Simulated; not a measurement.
# Atoms in CsLiMoO₄

CsLiMoO₄, cubic, space group F4̄3m (No. 216); a = 8.403 Å. The picture shows the structure after relaxing cell and atoms with PBEsol.

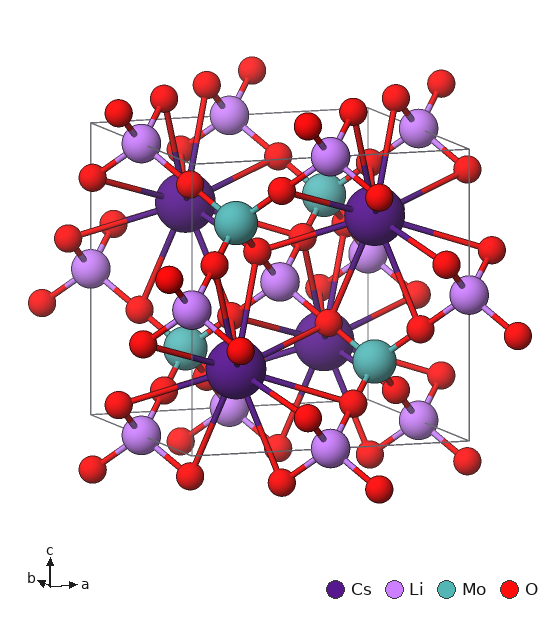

Thin lines mark the conventional cell. Atoms beyond the cell are drawn where they complete the neighbours of those inside.

**How many O atoms surround each Cs, and how far away?** Twelve O, 3.49 Å away.

**How many O atoms surround each Li, and how are they arranged?** Four O, at the corners of a regular tetrahedron, 1.87 Å away.

**How many O atoms surround each Mo, and how are they arranged?** Four O, at the corners of a regular tetrahedron, 1.76 Å away.

**And seen from O: to which atoms is it bound?** To three Cs, one Li and one Mo.

Whether CsLiMoO₄ takes this structure at room conditions isn't tested here.

Measured cost: 13 s on 4 threads of Intel Xeon at 2.50GHz (Skylake/Cascade Lake), shared host (cell relaxation, PBEsol, CsLiMoO4, 7 atoms, k-mesh 4×4×4, cutoff 420 eV).
